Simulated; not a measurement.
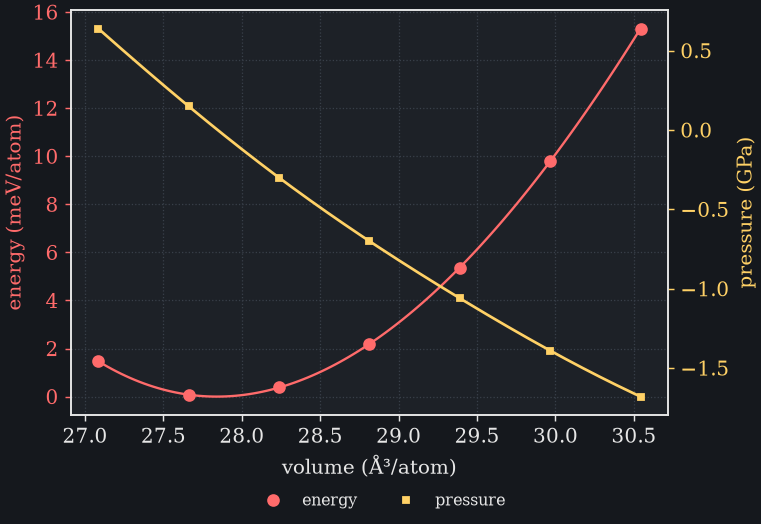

Plotted: energy and pressure against volume for HBr, space group P1 (No. 1).

Structure:
```cif
data_structure
_symmetry_space_group_name_H-M 'P 1'
_symmetry_Int_Tables_number 1
_cell_length_a 3.3538
_cell_length_b 4.3731
_cell_length_c 4.5730
_cell_angle_alpha 81.917
_cell_angle_beta 68.488
_cell_angle_gamma 67.452
_cell_volume 57.63
loop_
_atom_site_label
_atom_site_type_symbol
_atom_site_fract_x
_atom_site_fract_y
_atom_site_fract_z
_atom_site_occupancy
Br1 Br 0.51063 0.99638 0.99092 1
H1 H 0.00740 0.99838 0.99895 1
```

Method: all-electron LAPW DFT, no spin polarisation; energies at scaled volumes of the given cell, shape and fractions fixed, counted from the fit's minimum, third-order Birch-Murnaghan fit. Level: PBEsol with D3(BJ).

k mesh 9×7×6; occupations Fermi–Dirac; smearing width 0.1 eV; potentials all electron LAPW, scalar relativistic; program settings basis error eV/atom 0.001.

How stiff is the solid, and where is its volume at rest?

Answer. A third-order Birch–Murnaghan fit gives V0 = 27.84 Å³/atom, B0 = 21.9 GPa and B′ = 4.1.

Read off the course of the pressure.

Answer. It falls from 0.64 GPa at volume 27.08 Å³/atom to −1.68 GPa at 30.54 Å³/atom, and changes sign near 27.85 Å³/atom.

Caveats: shape and atomic fractions are frozen while scaling, which makes layered, chain and framework solids too stiff.

Time and hardware: the PBEsol+D3(BJ) equation of state behind this (2 atoms in its input) took 9.4 min of wall time on one thread of Intel Xeon at 2.7 GHz. The host was shared with other jobs. The program was a development build.
